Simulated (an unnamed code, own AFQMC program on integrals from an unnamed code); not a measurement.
# NbF3 (triplet): quantum Monte Carlo beside coupled cluster as a fragment species, def2-TZVP

Aim: compute NbF3 (triplet) with auxiliary-field quantum Monte Carlo on the same integrals as coupled cluster, and set the energies side by side.

The runs use the unnamed code, Gaussian basis, and an in-house AFQMC program on its integrals; all values are calculated; def2-TZVP, frozen cores.

Plan: PBE (unrestricted); CCSD(T) on UHF; r2SCAN (unrestricted); PBE0 (unrestricted); CCSD(T) on UHF; B3LYP (unrestricted); CCSD(T) on UHF; wB97M-V (unrestricted); B2PLYP (unrestricted); Phaseless AFQMC, CISD trial on UHF.

1 further run of the same task is left out (it didn't finish).

### 1 The system

The geometry is a PBE0/def2-SVP stationary point (not a proven minimum). No spin-orbit coupling is included. Elements past krypton take def2 core potentials.

4 atoms, charge 0, spin multiplicity 3.

Atoms are counted from 1 here; the program's logs count them from 0.

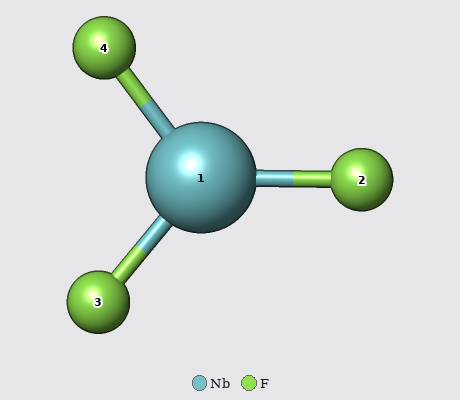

The structure; niobium teal, fluorine green; atoms are numbered from 1 in the order of the file.

### 2 PBE (unrestricted)

Contents of in.yaml:

```yaml
crystal:
  periodic: [false, false, false]
  atoms:
    - {symbol: Nb, position_ang: [-0.216423, 0.292394, -0.310758]}
    - {symbol: F, position_ang: [-1.456686, 1.151358, 0.769788]}
    - {symbol: F, position_ang: [-0.421439, -1.279894, -1.311616]}
    - {symbol: F, position_ang: [1.554348, 0.813343, -0.649714]}
basis:
  gaussian: {orbitals: def2-TZVP}
magnetization: {spin_polarized: true, initial_magnetization: 2}
hamiltonian: {xc: {name: PBE}}
output: {orbitals: {seedname: orbitals}}
```

Command:

```bash
dft run in.yaml --threads 1 --pin off --events-out ev --progress --plain --max-ram 8192MiB --backend cpu
```

Output:

```text
Functional definition: PBE
  name "PBE"
  cite "Perdew, Burke & Ernzerhof, Phys. Rev. Lett. 77, 3865 (1996) doi:10.1103/PhysRevLett.77.3865"
  parent pbe
  parameter kappa = 0.804
  parameter beta = 0.06672455060314922
  exchange = pbe_x(kappa = kappa, mu = beta*pi^2/3)
  correlation = pbe_c(beta = beta)
786 factors; their error is unknown
mean field evaluation 1: about -9696.6980 eV, gradient 4.4e1 eV
mean field evaluation 2: about -9635.8256 eV, gradient 1.5e2 eV
mean field evaluation 4: about -9701.8768 eV, gradient 8.1e0 eV
mean field evaluation 8: about -9702.1012 eV, gradient 1.4e-1 eV
mean field evaluation 16: about -9702.0951 eV, gradient 1.9e-4 eV
mean field evaluation 32: about -9701.6820 eV, gradient 1.8e0 eV
mean field -9702.09510508 eV, -356.5454187954 hartree, gradient 2.8e-5 eV, S^2 2.004060; 5 other end points of the search recorded, 0 dependent functions left out
reference -9702.09517573 eV, -356.5454213917 hartree; 21, 19 occupied and 112, 114 virtual orbitals, 786 factors
Total energy: -9702.09517573 eV, -356.5454213917 hartree
```

Run time: 4.9 s. Hardware: 1 thread of AMD EPYC 7R13 (Zen 3), shared host; peak memory 5.3 GiB.

From the report: ⟨S²⟩ of the determinant 2.004 (pure triplet: 2.00).

### 3 CCSD(T) on UHF

Edit in.yaml of step 2 so:

```diff
@@ -10,3 +10,2 @@
 magnetization: {spin_polarized: true, initial_magnetization: 2}
-hamiltonian: {xc: {name: PBE}}
-output: {orbitals: {seedname: orbitals}}
+correlation: {method: ccsd_t, electrons: outside_noble_gas, hamiltonian_folder: ham}
```

Command:

```bash
dft run in.yaml --threads 1 --pin off --events-out ev --progress --plain --max-ram 24576MiB --backend cuda --devices 0, --max-vram 18GiB
```

Output (excerpt; [...] marks lines left out):

```text
Functional definition: HF
  name "HF"
  cite "Fock, Z. Phys. 61, 126 (1930) doi:10.1007/BF01340294"
  parent pbe
[...]
983 factors; integrals over basis functions are off by at most 5.9e-4 eV
[...]
mean field -9660.37173952 eV, -355.0121133922 hartree, gradient 2.6e-6 eV, S^2 2.006246; 13 other end points of the search recorded, 0 dependent functions left out
determinant -9660.37173952 eV, -355.0121133922 hartree, with singles and doubles -9683.76175890 eV, -355.8716807500 hartree
determinant -9659.89851597 eV, -354.9947227476 hartree, with singles and doubles -9683.26755176 eV, -355.8535189725 hartree
determinant -9659.55662372 eV, -354.9821584390 hartree, with singles and doubles -9682.73615862 eV, -355.8339906349 hartree
determinant -9658.39069488 eV, -354.9393113446 hartree, with singles and doubles -9681.80907900 eV, -355.7999210875 hartree
determinant -9657.53167405 eV, -354.9077429114 hartree, with singles and doubles -9680.94469423 eV, -355.7681555330 hartree
determinant -9657.43418896 eV, -354.9041604002 hartree, with singles and doubles -9680.74576166 eV, -355.7608448959 hartree
determinant -9660.37173952 eV, -355.0121133922 hartree, with singles and doubles -9683.84327798 eV, -355.8746765212 hartree
determinant -9659.89851597 eV, -354.9947227476 hartree, with singles and doubles -9683.35295686 eV, -355.8566575523 hartree
7 core orbitals not correlated: weight in the atoms' cores, before any rotation towards them, 0.873 or more for the frozen orbitals, at most 0.113 for the correlated occupied ones
reference -9660.37173952 eV, -355.0121133922 hartree; 14, 12 occupied and 112, 114 virtual orbitals, 983 factors
second order -23.66517717 eV of doubles, -0.00000000 eV of singles
cycle   1  -23.47154369 eV  change   -5.2e-6 eV  update   5.3e-6
perturbative correction -0.80021703 eV, -0.0294074333 hartree
Total energy: -9684.64350024 eV, -355.9040841467 hartree
```

Run time: 18 s. Hardware: 1 × NVIDIA H100 80GB HBM3 with 1 thread of AMD EPYC 7R13 (Zen 3), shared host; peak host memory 5.3 GiB.

From the report: ⟨S²⟩ of the determinant 2.006 (pure triplet: 2.00); correlation -24.2718 eV; T1 0.021; largest double amplitude 0.03.

This run also writes the integrals to the folder ham.

### 4 r2SCAN (unrestricted)

Edit in.yaml of step 3 so:

```diff
@@ -10,2 +10,2 @@
 magnetization: {spin_polarized: true, initial_magnetization: 2}
-correlation: {method: ccsd_t, electrons: outside_noble_gas, hamiltonian_folder: ham}
+hamiltonian: {xc: {name: r2SCAN}}
```

Command:

```bash
dft run in.yaml --threads 1 --pin off --events-out ev --progress --plain --max-ram 8192MiB --backend cpu
```

Output:

```text
Functional definition: r2SCAN
  name "r2SCAN"
  cite "Furness, Kaplan, Ning, Perdew & Sun, J. Phys. Chem. Lett. 11, 8208 (2020) doi:10.1021/acs.jpclett.0c02405"
  cite "Furness, Kaplan, Ning, Perdew & Sun, J. Phys. Chem. Lett. 11, 9248 (2020) doi:10.1021/acs.jpclett.0c03077"
  parent r2scan
  parameter k0 = 0.174
  parameter k1 = 0.065
  parameter a1 = 4.9479
  exchange = r2scan_x(k0 = k0, k1 = k1, a1 = a1)
  correlation = r2scan_c
786 factors; their error is unknown
mean field evaluation 1: about -9701.2603 eV, gradient 4.4e1 eV
mean field evaluation 2: about -9651.5478 eV, gradient 1.4e2 eV
mean field evaluation 4: about -9706.5745 eV, gradient 6.2e0 eV
mean field evaluation 8: about -9706.7071 eV, gradient 1.5e-1 eV
mean field evaluation 16: about -9706.7007 eV, gradient 4.9e-4 eV
mean field evaluation 32: about -9706.6834 eV, gradient 1.8e0 eV
mean field -9706.70067447 eV, -356.7146703486 hartree, gradient 2.5e-5 eV, S^2 2.005462; 5 other end points of the search recorded, 0 dependent functions left out
reference -9706.70070028 eV, -356.7146712971 hartree; 21, 19 occupied and 112, 114 virtual orbitals, 786 factors
Total energy: -9706.70070028 eV, -356.7146712971 hartree
```

It took 13 s on 1 thread of AMD EPYC 7R13 (Zen 3), shared host; peak memory 5.3 GiB.

From the report: ⟨S²⟩ of the determinant 2.005 (pure triplet: 2.00).

### 5 PBE0 (unrestricted)

Edit in.yaml of step 4 so:

```diff
@@ -10,2 +10,3 @@
 magnetization: {spin_polarized: true, initial_magnetization: 2}
-hamiltonian: {xc: {name: r2SCAN}}
+hamiltonian: {xc: {name: PBE0}}
+output: {orbitals: {seedname: orbitals}}
```

The command is unchanged.

Output:

```text
Functional definition: PBE0
  name "PBE0"
  cite "Adamo & Barone, J. Chem. Phys. 110, 6158 (1999) doi:10.1063/1.478522"
  cite "Perdew, Burke & Ernzerhof, Phys. Rev. Lett. 77, 3865 (1996) doi:10.1103/PhysRevLett.77.3865"
  parent pbe
  parameter a = 0.25
  parameter kappa = 0.804
  parameter beta = 0.06672455060314922
  exchange = (1 - a)*pbe_x(kappa = kappa, mu = beta*pi^2/3) + a*exact_x
  correlation = pbe_c(beta = beta)
839 factors; their error is unknown
mean field evaluation 1: about -9695.5433 eV, gradient 4.2e1 eV
mean field evaluation 2: about -9667.2955 eV, gradient 1.1e2 eV
mean field evaluation 4: about -9700.7945 eV, gradient 3.3e0 eV
mean field evaluation 8: about -9700.8904 eV, gradient 1.4e-1 eV
mean field evaluation 16: about -9700.8905 eV, gradient 1.0e-3 eV
mean field evaluation 32: about -9700.7692 eV, gradient 8.7e-1 eV
mean field -9700.89047092 eV, -356.5011493067 hartree, gradient 1.1e-5 eV, S^2 2.004026; 4 other end points of the search recorded, 0 dependent functions left out
reference -9700.89051927 eV, -356.5011510834 hartree; 21, 19 occupied and 112, 114 virtual orbitals, 839 factors
Total energy: -9700.89051927 eV, -356.5011510834 hartree
```

Wall time 9 s (1 thread of AMD EPYC 7R13 (Zen 3), shared host); peak memory 5.3 GiB.

From the report: ⟨S²⟩ of the determinant 2.004 (pure triplet: 2.00).

### 6 CCSD(T) on UHF

Edit in.yaml of step 5 so:

```diff
@@ -8,5 +8,4 @@
 basis:
-  gaussian: {orbitals: def2-TZVP}
+  gaussian: {orbitals: def2-TZVPP}
 magnetization: {spin_polarized: true, initial_magnetization: 2}
-hamiltonian: {xc: {name: PBE0}}
-output: {orbitals: {seedname: orbitals}}
+correlation: {method: ccsd_t, electrons: outside_noble_gas}
```

Command:

```bash
dft run in.yaml --threads 1 --pin off --events-out ev --progress --plain --max-ram 24576MiB --backend cuda --devices 0, --max-vram 18GiB
```

Output (excerpt; [...] marks lines left out):

```text
Functional definition: HF
  name "HF"
  cite "Fock, Z. Phys. 61, 126 (1930) doi:10.1007/BF01340294"
  parent pbe
[...]
1002 factors; integrals over basis functions are off by at most 9.3e-4 eV
[...]
mean field -9660.62143951 eV, -355.0212896975 hartree, gradient 4.5e-6 eV, S^2 2.006449; 13 other end points of the search recorded, 0 dependent functions left out
determinant -9660.62143951 eV, -355.0212896975 hartree, with singles and doubles -9684.30784233 eV, -355.8917489459 hartree
determinant -9660.14894791 eV, -355.0039259517 hartree, with singles and doubles -9683.81442876 eV, -355.8736163319 hartree
determinant -9659.80026733 eV, -354.9911121768 hartree, with singles and doubles -9683.28179290 eV, -355.8540423248 hartree
determinant -9658.64891827 eV, -354.9488008791 hartree, with singles and doubles -9682.35397478 eV, -355.8199456377 hartree
determinant -9657.79068583 eV, -354.9172614188 hartree, with singles and doubles -9681.49319670 eV, -355.7883126270 hartree
determinant -9657.68835453 eV, -354.9135008126 hartree, with singles and doubles -9681.31344924 eV, -355.7817070298 hartree
determinant -9660.62143951 eV, -355.0212896975 hartree, with singles and doubles -9684.37874452 eV, -355.8943545534 hartree
determinant -9660.14894791 eV, -355.0039259517 hartree, with singles and doubles -9683.88961477 eV, -355.8763793667 hartree
7 core orbitals not correlated: weight in the atoms' cores, before any rotation towards them, 0.870 or more for the frozen orbitals, at most 0.115 for the correlated occupied ones
reference -9660.62143951 eV, -355.0212896975 hartree; 14, 12 occupied and 128, 130 virtual orbitals, 1002 factors
second order -23.93773227 eV of doubles, -0.00000000 eV of singles
cycle   1  -23.75730105 eV  change    4.0e-6 eV  update   8.4e-6
perturbative correction -0.83745978 eV, -0.0307760793 hartree
Total energy: -9685.21620034 eV, -355.9251304871 hartree
```

Run time: 14 s. Hardware: 1 × NVIDIA H100 80GB HBM3 with 1 thread of AMD EPYC 7R13 (Zen 3), shared host; peak host memory 5.3 GiB.

From the report: ⟨S²⟩ of the determinant 2.006 (pure triplet: 2.00); correlation -24.5948 eV; T1 0.021; largest double amplitude 0.03.

(Part 1 of 2 ends here.)
